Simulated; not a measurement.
# 1T-CdI₂ monolayer: projected density of states

1T-CdI₂ monolayer, a = 4.296 Å in the plane. A PBEsol calculation by the program (a plane-wave cutoff of 420 eV and 6 × 6 × 1 k-points). The curves are smoothed (Gaussian, σ = 0.22 eV). Zero is the top of the valence band. Much of the empty weight without a curve is what the projection leaves unassigned; the run counts them as Cd 5p, though other empty shells have a part in them.

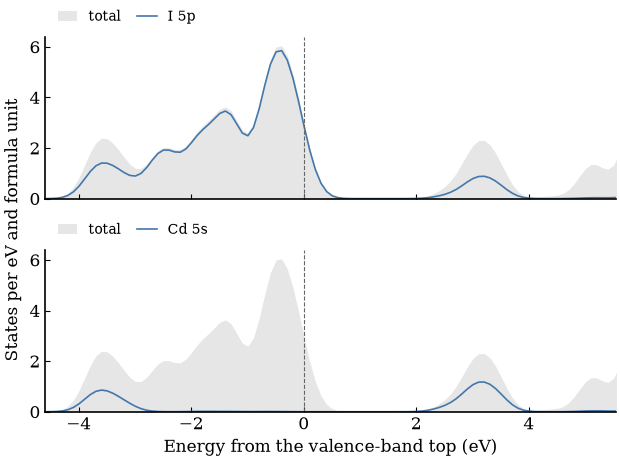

**Where in the plot is the highest peak of filled states, and what makes it?** Near −0.4 eV; nearly all I 5p (97 %).

**What are the lowest empty states made of?** A mix of Cd 5s (51 %) and I 5p (38 %), counted over 1.5 eV from the edge.

**What are the highest filled states made of?** Almost purely I 5p (97 %), counted over the uppermost 1 eV.

PBEsol as a rule gives too small a gap. The run has no spin–orbit coupling, which matters for I.

Cost of the run (SCF, states at listed k-points, fields at the nuclei and DOS, PBEsol, CdI2, 3 atoms, k-mesh 6×6×1, cutoff 420 eV): 3.8 s of wall time on 8 threads of Arm Neoverse V2, shared host.
